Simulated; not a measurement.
# Spin–orbit coupling in the absorption of BaZnPF

BaZnPF, tetragonal, space group P4/nmm (No. 129); a = 4.156 Å and c = 9.457 Å. Both runs use PBE on 6 × 6 × 4 k-points, from independent transitions between the bands; one adds spin–orbit coupling. The plot shows ε₂ for a field along the optic axis.

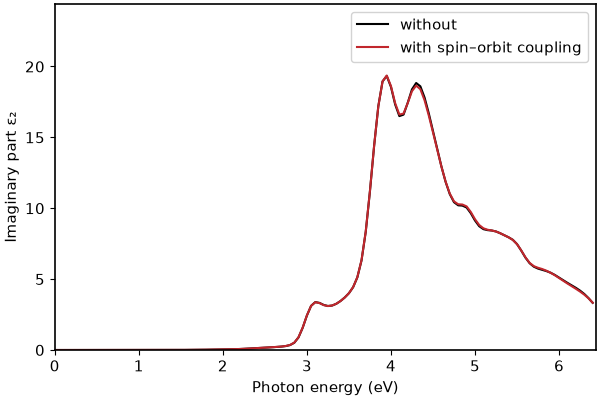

| run | smallest vertical gap (eV) | ε∞, field along the optic axis |
| --- | --- | --- |
| without | 0.44 | 6.90 |
| with spin–orbit coupling | 0.41 | 6.91 |

The coupling changes the smallest vertical gap by −0.03 eV. In the range drawn the two curves lie at most 1 % of the tallest peak apart. Small bumps can be left over from the k-mesh. Excitons are missing, so measured absorption is stronger near its onset. Local fields are left out. PBE as a rule gives too small a gap.

Values given without a source come from calculations.

What the underlying runs cost (SCF and optical response, BaZnPF, 8 atoms, k-mesh 6×6×3, cutoff 420 eV, dense mesh 6×6×4), all on 4 threads of AMD EPYC 9R14 (Zen 4), shared host:

| level | wall time |
| --- | --- |
| PBE | 42 s |
| PBE, spin-orbit | 11 min |
